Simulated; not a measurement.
C

Input file:

```
crystal:
  lattice:
    - [2.4880133891, 0.0, 0.0]
    - [-1.2440066945, 2.1546827999, 0.0]
    - [0.0, 0.0, 4.0629364197]
  atoms:
    - { symbol: C, position: [0.6666666667, 0.3333333333, 0.9375] }
    - { symbol: C, position: [0.3333333333, 0.6666666667, 0.4375] }
    - { symbol: C, position: [0.6666666667, 0.3333333333, 0.5625] }
    - { symbol: C, position: [0.3333333333, 0.6666666667, 0.0625] }
hamiltonian:
  xc: r2scan
  pseudopotentials: { kind: paw }
kpoints:
  mp_grid: { grid: [12, 12, 7] }
scf:
  occupations: { method: fermi_dirac, width: 0.05 }
output:
  forces: true
  stress: true
  eigenvalues: true
  write_density: true
  write_potential: true
  elf: true
  volumetric_format: npy
```

Run with:

```sh
dft run input.yaml --threads 2 --pin off --max-ram 5632MiB --backend cpu --events-out ev --progress --plain --runs-dir out
```

Below, planes, directions and counts refer to the conventional cell (a = 2.49 Å, b = 2.49 Å, c = 4.06 Å, α = 90.00°, β = 90.00°, γ = 120.00°).

Space group P6₃/mmc; computed pressure about 19 GPa in this cell.

Computed with Kohn-Sham DFT of a periodic cell, r2SCAN, built-in PAW.

Q: What can the converged valence pseudo-density and electron localisation function tell about the bonding?

A: C–C (1.52 Å): the density is about 1.7 e/Å³ at the midpoint; the ELF peaks at about 0.95 between the atoms; a shared electron pair.

Q: Does the calculation give a band gap?

A: It is gapped, with a Kohn–Sham gap of 3.5 eV on the k-point mesh (the band edges may lie off the mesh, which would make the gap smaller).

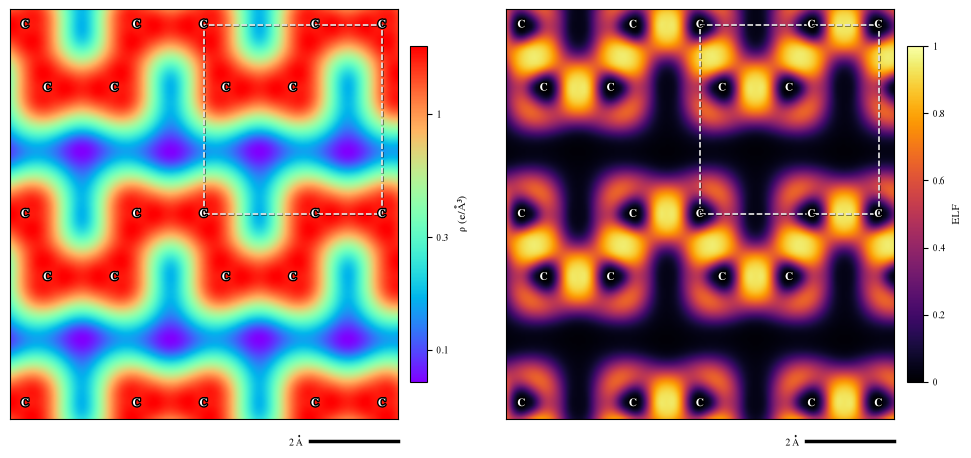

Computed valence pseudo-density and electron localisation function on the (110) plane of the conventional cell, in this order. 

In a PAW calculation such maps are meaningful between the atoms, not at the nuclei.
